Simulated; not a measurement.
# How little is enough? Convergence of the optics of CdF2

Which mesh, basis and number of bands does the spectrum of CdF2 need?

Method: DFT, PBE, plane-wave PAW, default files, scalar-relativistic, independent-particle optical response without local fields.

**1. Set-up**

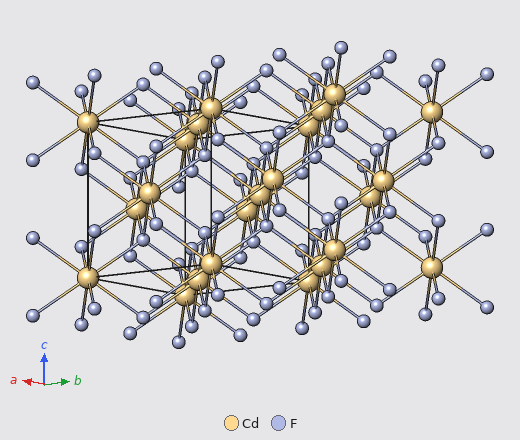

Start, viewed from a free direction; cadmium orange, fluorine light blue. 1×2×1 cells are drawn. This picture shows the conventional cell, with its axes. Some periodic images of atoms are drawn too.

**2. Ground state and bands**

The self-consistent density comes first; it also tells whether there is a gap, which decides the occupations and the need for a Drude term.

Input file input.yaml:

```yaml
crystal:
  lattice:
    - [0.0, 2.694, 2.694]
    - [2.694, 0.0, 2.694]
    - [2.694, 2.694, 0.0]
  atoms:
    - { symbol: Cd, position: [0.0, 0.0, 0.0] }
    - { symbol: F, position: [0.75, 0.75, 0.75] }
    - { symbol: F, position: [0.25, 0.25, 0.25] }
kpoints:
  mp_grid: { grid: [7, 7, 7] }
  band_path:
    path:
      - [[0.0, 0.0, 0.0], [0.5, 0.0, 0.5], [0.5, 0.25, 0.75], [0.375, 0.375, 0.75], [0.0, 0.0, 0.0], [0.5, 0.5, 0.5], [0.625, 0.25, 0.625], [0.5, 0.25, 0.75], [0.5, 0.5, 0.5], [0.375, 0.375, 0.75]]
      - [[0.625, 0.25, 0.625], [0.5, 0.0, 0.5]]
    npoints: 5
scf:
  occupations: { method: fermi_dirac, width: 0.05 }
  n_extra_bands: 7
hamiltonian:
  xc: pbe
  pseudopotentials: { kind: paw }
output:
  forces: true
  stress: true
  populations: true
  write_bands: true
```

On the command line:

```
dft run input.yaml --threads 4 --pin off --max-ram 8192MiB --backend cpu --events-out ev --progress --plain --runs-dir out
```

Output:

```text
[...]
Crystal: 3 atoms, lattice volume = 39.104 Å³
Basis set: ecut = 420 eV, 749 PW (Γ), exchange–correlation on 54×54×54 points (8 copies of the dense FFT grid, shifted against one another)
Bands: 24, of which v1, the nominal top of the filled ones, is band 17 counted from 1 (16 counted from 0)
[...]
Space group: Fm-3m (ITA 225), of the structure as read, at distance tolerance 3.4e-5 Å
k-points: 20 of 343
[...]
preconditioner: auto → none  [insulator: Δε(μ)=3.159 eV  Ē_g=19.931 eV  σ=0.050 eV  W_gap=1.00  n_scr=14 (ndim 8)  ℏωp=30.3 eV  f_vac=0.125  D(μ)=0.00/eV (n_scr^D=0)  ε∞_Penn≈3.3]
[...]
SCF 1 converged in 6 iterations: F = -9872.135682 eV  dr2 = 4.40e-9
[...]
SCF converged after 6 iterations
Free energy (F): -9872.135682 eV
[...]
Fermi energy:    8.066659 eV
[...]
```

Elapsed: 0.77 s, on 4 threads of Arm Neoverse V1, shared host; peak memory 0.3 GiB; 2.4 s of CPU time.

There is a gap, 3.10 eV on the path, so no carriers' term is needed. The cell is left with a pressure of 5.5 GPa, as it stands unrelaxed at this level.

**3. Spectrum**

The spectrum is a sum over vertical transitions between filled and empty bands at the fixed density, so many empty bands are needed.

input.yaml, the sections that differ from step 2:

```yaml
kpoints:
  mp_grid: { grid: [7, 7, 7] }
scf:
  occupations: { method: fixed }
output:
  optics:
    e_range: [0, 15]
    de: 0.05
    sigma: 0.15
    nscf_kmesh: { grid: [12, 12, 12] }
    bands: { spectra_wanted_up_to: 15 }
# crystal, hamiltonian: as in step 2
```

Output:

```text
[...]
Crystal: 3 atoms, lattice volume = 39.104 Å³
Basis set: ecut = 420 eV, 749 PW (Γ)
Bands: 21, of which v1, the nominal top of the filled ones, is band 17 counted from 1 (16 counted from 0)
[...]
k-points: 20 of 343
[...]
SCF 1 converged in 8 iterations: F = -9872.135558 eV  dr2 = 1.68e-12
[...]
SCF converged after 8 iterations
Free energy (F): -9872.135558 eV
[...]
Fermi energy:    6.384815 eV
[...]
(head of the table of spectra)
# eps_inf(xx yy zz) = 2.944900 2.944900 2.944900
# eps_inf_bands = all
# eps_inf_summed_bands(xx yy zz) = 2.693606 2.693606 2.693606
# eps_inf_completed(xx yy zz) = 2.944900 2.944900 2.944900
# k_sum = mesh_cells
# eps2_relative_error = 0.0013
# eps_inf_relative_error = 0.0045
# f_sum_n_eff(xx yy zz) = 11.129279 11.129279 11.129279 of n_electrons = 34.000000
# f_sum_n_eff_momentum_only(xx yy zz) = 7.739447 7.739447 7.739447
# n_bands = 31
# n_bands_set_by = photon_energy
# valid_up_to_ev = 28.333368
# evaluated_top_ev = 131.900000
# all_electron_strengths = true
# band_completion = completed
# lanczos_steps = 7
# wanted_up_to_ev = 15.000000
# change_inside_cells = 0.0004 (estimated)
```

Run time: 8.5 s. Hardware: 4 threads; peak memory 0.78 GiB; 30 s of CPU time.

The Im ε, any direction has structure finer than the step of the table below, so its rows give means over 0.5 eV, whole bins alone (the curve runs from 0 to 15 eV). Peaks (eV: height): 10.30: 3.16, 12.40: 2.82, 13.75: 2.89.

The Im ε, any direction by photon energy; means over each step:

```
photon energy (eV)  Im ε, any direction
               3.0                    0
               3.5               0.0117
               4.0                0.268
               4.5                0.856
               5.0                 1.11
               5.5                 1.23
               6.0                 1.29
               6.5                 1.32
               7.0                 1.33
               7.5                 1.33
               8.0                 1.17
               8.5                 1.01
               9.0                 1.36
               9.5                 1.23
              10.0                 2.35
              10.5                 2.71
              11.0                 1.27
              11.5                0.968
              12.0                 1.65
              12.5                 2.32
              13.0                 1.63
              13.5                 2.46
              14.0                 2.71
              14.5                 2.51
```

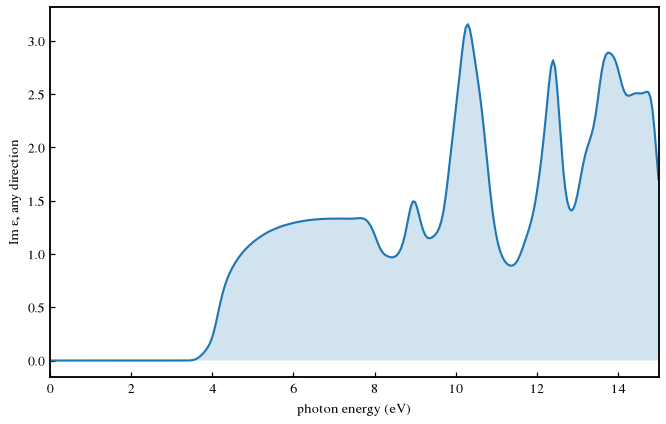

Im ε, any direction against photon energy.

**4. K-mesh of the sum at mesh points**

A plain sum over mesh points converges slowly, because sharp features of the joint density of states are sampled at few places.

input.yaml, as its differences from that of step 3:

```diff
@@ -21,3 +21,4 @@
     sigma: 0.15
-    nscf_kmesh: { grid: [12, 12, 12] }
+    nscf_kmesh: { grid: [5, 5, 5] }
+    kdotp_interpolation: "off"
     bands: { spectra_wanted_up_to: 15 }
```

The other runs of the series differ from it in this setting alone.

```
k-mesh of the sum at mesh points  electronic dielectric constant ε∞, mean over x, y and z (by symmetry where fewer were run)  against the last (%)  curve against the last (%)   time  memory (GiB)
                           5×5×5                                                                                       2.951                 +0.22                        38.0    2 s           0.3
                           6×6×6                                                                                       2.946                 +0.06                        26.3  2.3 s          0.31
                           8×8×8                                                                                       2.945                 +0.00                        17.7  3.1 s          0.33
                        11×11×11                                                                                       2.945                 +0.00                         9.4  4.9 s          0.37
                        14×14×14                                                                                       2.945                 +0.00                         5.6  7.8 s          0.46
                        19×19×19                                                                                       2.945                 +0.00                         0.0   15 s          0.65
```

The curve's departure is the area between Im ε of a run and of the last, over the area under the last, as far as both reach. Times are for 4 threads of Arm Neoverse V1, shared host.

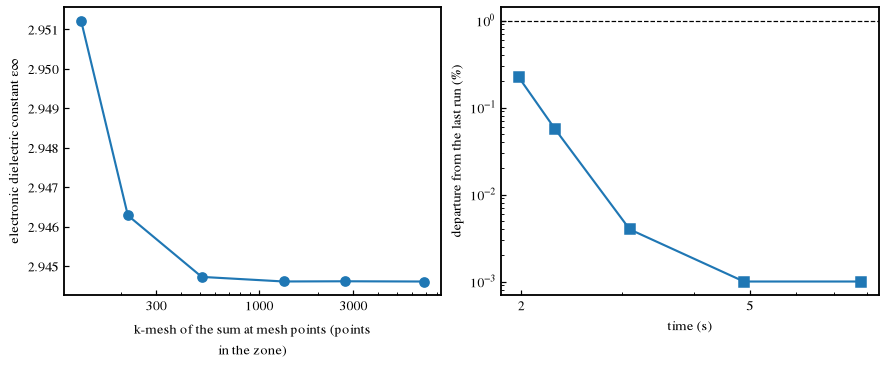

The result against the k-mesh of the sum at mesh points, and its departure from the last run against time; the dashed line marks 1 %.

The Im ε has structure finer than the step of the table below, so its rows give means over 1 eV, whole bins alone (the curve runs from 0 to 15 eV). Peaks (eV: height): 5×5×5 7.3: 2.95, 10.1: 3.13, 10.6: 4.10, 12.2: 2.82, 13.2: 3.28, 13.8: 3.83, 14.7: 2.91; 11×11×11 5.4: 1.79, 6.0: 1.72, 6.8: 1.60, 10.4: 3.01, 12.3: 2.82, 13.9: 3.30, 14.4: 2.75; 19×19×19 6.0: 1.50, 6.5: 1.48, 8.9: 1.54, 10.3: 3.20, 12.4: 2.82, 13.7: 2.87.

The runs together. The Im ε by photon energy; means over each step:

```
photon energy (eV)  5×5×5  11×11×11  19×19×19
                 3      0         0    1.4e-4
                 4  0.403     0.307     0.331
                 5  0.996      1.17      1.09
                 6   1.33      1.21      1.27
                 7   1.54      1.36      1.34
                 8  0.962      1.16      1.17
                 9   1.15      1.24      1.23
                10   2.21      2.24      2.25
                11   1.67      1.46      1.46
                12   1.51      1.75      1.76
                13   2.14      1.86      1.84
                14   2.39      2.67      2.66
```

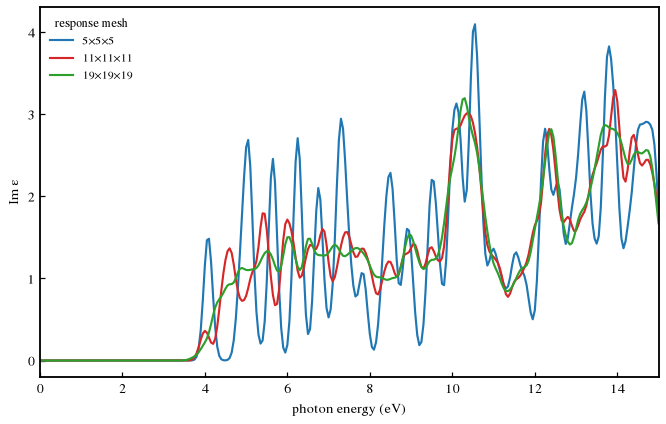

Im ε, plotted against photon energy.

Even the cheapest run, 5×5×5, lies within 1 % of the last. The curve still moves by 6 % between the last two runs.

**5. K-mesh with k·p interpolation**

Interpolation inside the mesh's cells should converge on much coarser meshes.

input.yaml, as its differences from that of step 4:

```diff
@@ -21,4 +21,3 @@
     sigma: 0.15
-    nscf_kmesh: { grid: [5, 5, 5] }
-    kdotp_interpolation: "off"
+    nscf_kmesh: { grid: [4, 4, 4] }
     bands: { spectra_wanted_up_to: 15 }
```

The other runs of the series differ from it in this setting alone.

```
k-mesh with k·p interpolation  electronic dielectric constant ε∞, mean over x, y and z (by symmetry where fewer were run)  against the last (%)  main peak (eV)  curve against the last (%)   time  memory (GiB)
                        4×4×4                                                                                       2.946                 +0.04           10.29                         0.2  2.4 s          0.54
                        6×6×6                                                                                       2.946                 +0.05           10.29                         0.1  3.5 s          0.57
                        8×8×8                                                                                       2.945                 +0.01           10.29                         0.0  5.5 s          0.61
                     12×12×12                                                                                       2.945                 -0.00           10.29                         0.0  8.5 s          0.78
                     16×16×16                                                                                       2.945                 +0.00           10.29                         0.0   15 s             1
```

Times are for 4 threads of Arm Neoverse V1, shared host.

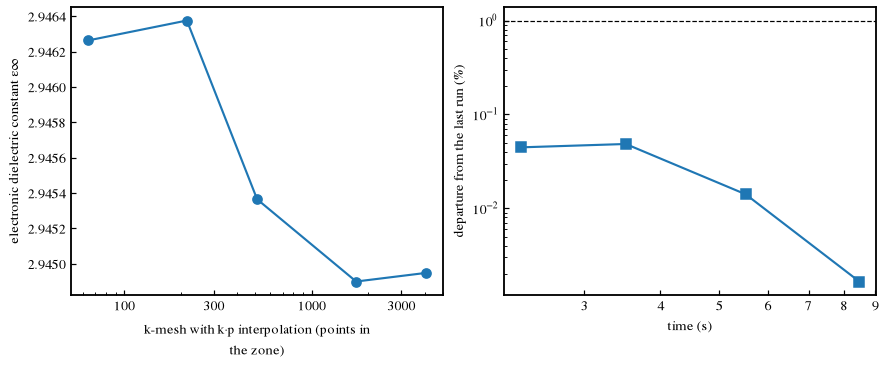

The result against the k-mesh with k·p interpolation, and its departure from the last run against time; the dashed line marks 1 %.

The Im ε has structure finer than the step of the table below, so its rows give means over 0.5 eV, whole bins alone (the curve runs from 0 to 15 eV). Peaks (eV: height): 4×4×4 10.30: 3.16, 12.40: 2.82, 13.75: 2.90; 8×8×8 = 16×16×16 10.30: 3.16, 12.40: 2.82, 13.75: 2.89.

The runs together. Table of Im ε by photon energy; means over each step:

```
photon energy (eV)   4×4×4  8×8×8 = 16×16×16
               3.0       0                 0
               3.5  0.0122            0.0116
               4.0   0.270             0.268
               4.5   0.855             0.855
               5.0    1.10              1.11
               5.5    1.22              1.23
               6.0    1.29              1.29
               6.5    1.32              1.32
               7.0    1.33              1.33
               7.5    1.33              1.33
               8.0    1.18              1.17
               8.5    1.01              1.01
               9.0    1.36              1.36
               9.5    1.23              1.23
              10.0    2.35              2.35
              10.5    2.71              2.71
              11.0    1.27              1.27
              11.5   0.972             0.967
              12.0    1.65              1.65
              12.5    2.32              2.32
              13.0    1.63              1.63
              13.5    2.46              2.46
              14.0    2.72              2.71
              14.5    2.51              2.51
```

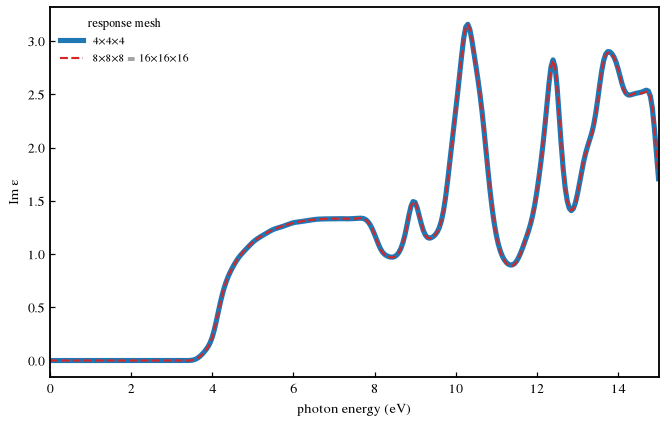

Im ε against photon energy.

Even the cheapest run, 4×4×4, lies within 1 % of the last. The whole curve is within 5 % from 4×4×4 on.

**6. Number of bands**

Each empty band adds transitions at higher energy and a little to the static response.

input.yaml, as its differences from that of step 5:

```diff
@@ -21,3 +21,3 @@
     sigma: 0.15
-    nscf_kmesh: { grid: [4, 4, 4] }
-    bands: { spectra_wanted_up_to: 15 }
+    nscf_kmesh: { grid: [12, 12, 12] }
+    bands: { spectra_wanted_up_to: 6 }
```

The other runs of the series differ from it in this setting alone.

```
number of bands  ε∞ from the summed bands alone  against the last (%)   time  memory (GiB)
       23 bands                           2.452                -15.92  8.3 s          0.71
       26 bands                           2.587                -11.29  8.4 s          0.75
       31 bands                           2.694                 -7.65  8.5 s          0.78
       42 bands                           2.841                 -2.60  8.8 s          0.82
       63 bands                           2.917                 +0.00  9.7 s          0.82
```

Times are for 4 threads of Arm Neoverse V1, shared host.

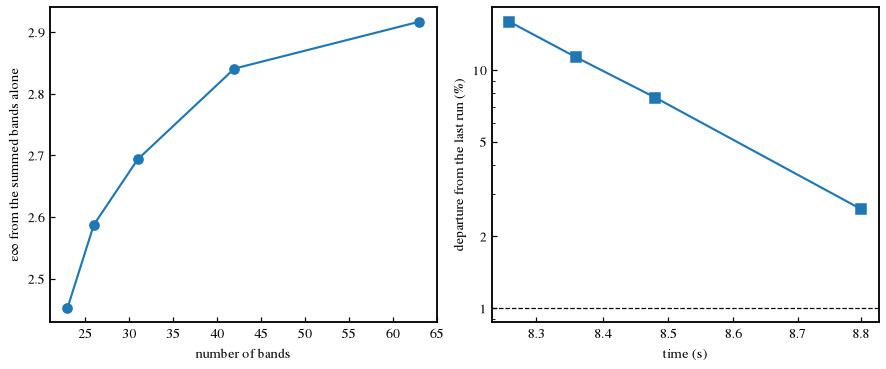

The result against the number of bands, and its departure from the last run against time; the dashed line marks 1 %.

The runs together. Table of Im ε by photon energy; read off at these points:

```
photon energy (eV)  23 bands = 31 bands  63 bands
              3.00                    0         0
              3.50              0.00295   0.00292
              4.00                0.218     0.217
              4.50                0.874     0.873
              5.00                 1.11      1.11
              5.50                 1.23      1.23
              6.00                 1.29      1.29
              6.50                 1.32      1.32
              7.00                 1.33      1.33
              7.50                 1.33      1.33
              7.65                 1.34      1.34
              8.00                 1.18      1.18
              8.50                0.974     0.974
              9.00                 1.49      1.49
```

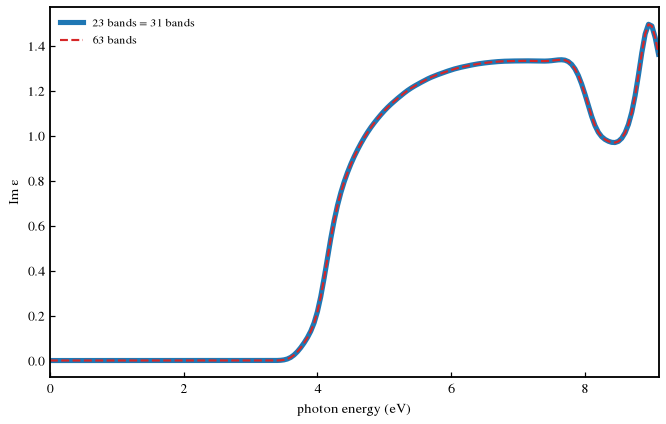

Im ε against photon energy.

The last two runs still differ by 2.6 %, so the number of bands isn't converged to 1 % within this series. With the program's estimate for the higher bands added, the runs give 2.945 to 2.946, so the estimate removes most of this error.

**7. Basis size**

The basis has to describe filled and empty states alike.

input.yaml, as its differences from that of step 6:

```diff
@@ -16,2 +16,4 @@
   pseudopotentials: { kind: paw }
+basis:
+  ecutwfc: 230.0
 output:
@@ -22,2 +24,2 @@
     nscf_kmesh: { grid: [12, 12, 12] }
-    bands: { spectra_wanted_up_to: 6 }
+    bands: { spectra_wanted_up_to: 15 }
```

The other runs of the series differ from it in this setting alone.

```
basis size  electronic dielectric constant ε∞, mean over x, y and z (by symmetry where fewer were run)  against the last (%)  main peak (eV)  curve against the last (%)   time  memory (GiB)
    230 eV                                                                                       2.789                 -5.28           12.56                        19.7    6 s          0.77
    290 eV                                                                                       2.912                 -1.12           10.33                         3.4  6.9 s          0.77
    360 eV                                                                                       2.943                 -0.04           10.30                         0.3  7.6 s          0.77
    420 eV                                                                                       2.945                 +0.01           10.29                         0.1  8.5 s          0.78
    520 eV                                                                                       2.945                 +0.00           10.29                         0.0  9.8 s           0.8
    670 eV                                                                                       2.945                 +0.00           10.29                         0.0   14 s          0.82
```

Times are for 4 threads of Arm Neoverse V1, shared host.

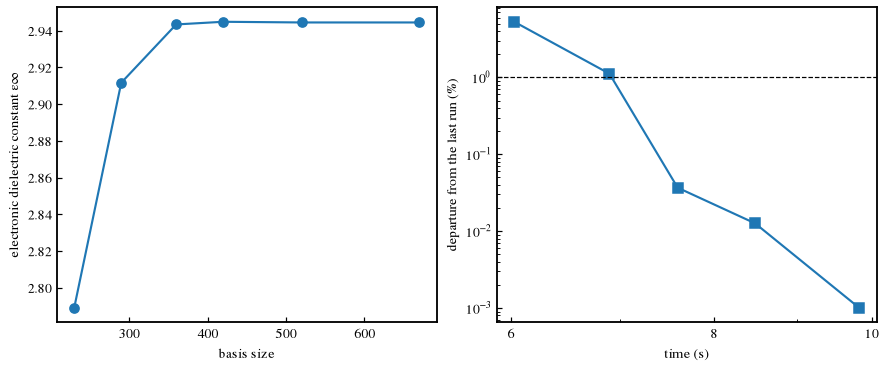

The result against the basis size, and its departure from the last run against time; the dashed line marks 1 %.

From 360 eV on, the result stays within 1 % of the last run, at 56 % of its time. The whole curve is within 5 % from 290 eV on.

**8. K-mesh of the static perturbation run**

This series holds local fields and the functional's kernel, unlike the sums above. Perturbation theory needs no empty bands, but the field response converges with the mesh more slowly than the energy.

input.yaml, the sections that differ from step 7:

```yaml
kpoints:
  mp_grid: { grid: [4, 4, 4] }
dielectric:
  field_mesh: kpoints
# crystal, scf, hamiltonian: as in step 7
# basis: removed
# output: removed
```

The other runs of the series differ from it in this setting alone.

```
k-mesh of the static perturbation run  electronic dielectric constant ε∞, mean over x, y and z (by symmetry where fewer were run)  against the last (%)   time  memory (GiB)
                                4×4×4                                                                                        2.83                 -0.60  1.4 s          0.33
                                5×5×5                                                                                       2.842                 -0.20  1.9 s          0.34
                                7×7×7                                                                                       2.847                 -0.02  3.2 s          0.38
                             10×10×10                                                                                       2.848                 +0.00  7.6 s          0.53
```

Times are for 4 threads of Arm Neoverse V1, shared host.

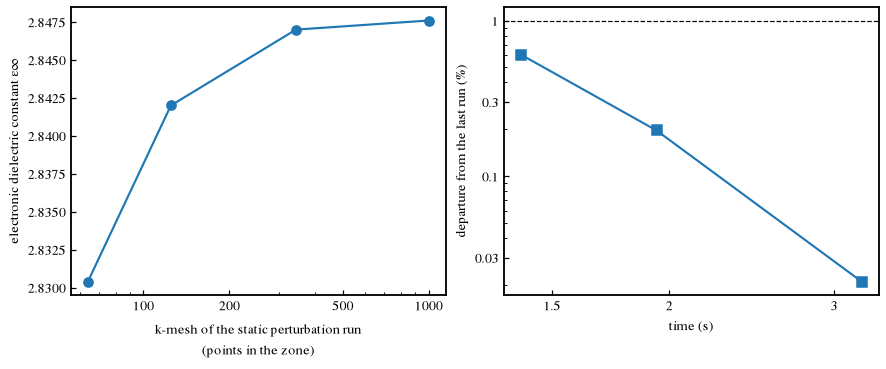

The result against the k-mesh of the static perturbation run, and its departure from the last run against time; the dashed line marks 1 %.

Even the cheapest run, 4×4×4, lies within 1 % of the last.

**9. Summary of results**

| Quantity | Value |
| --- | --- |
| k-mesh of the sum at mesh points | 5×5×5 (2.951, 2 s) |
| k-mesh with k·p interpolation | 4×4×4 (2.946, 2.4 s) |
| number of bands | not converged (2.917, 9.7 s) |
| basis size | 360 eV (2.943, 7.6 s) |
| k-mesh of the static perturbation run | 4×4×4 (2.830, 1.4 s) |

In words: Settings that hold the static response within 1 %: basis size: 360 eV; k-mesh of the static perturbation run: 4×4×4; k-mesh of the sum at mesh points: 5×5×5; k-mesh with k·p interpolation: 4×4×4. Not converged here: number of bands (summed bands alone). The static response is most sensitive to the number of bands (summed bands alone), where the cheapest run is off by 15.9 %. For the whole curve within 5 %: k-mesh with k·p interpolation: 4×4×4; basis size: 290 eV. Converging each setting alone doesn't prove that they hold together. Convergence concerns the numerics only. In the base spectrum excitons and phonon-assisted transitions are missing, and so are local fields; PBE gaps are as a rule too small, which pulls the onset down and ε∞ up. In the base run ε includes the program's bounded estimate of what the bands above those summed add.

[Logs are printed without paths, hosts, clocks, repeated set-up lines and the standing remarks that a program may print on its own settings, such as how far it seeks lower states.]

[Hosts, paths, dates, database ids (printed as entryN), source tags and the programs' standing remarks are cut or masked in the printed files.]
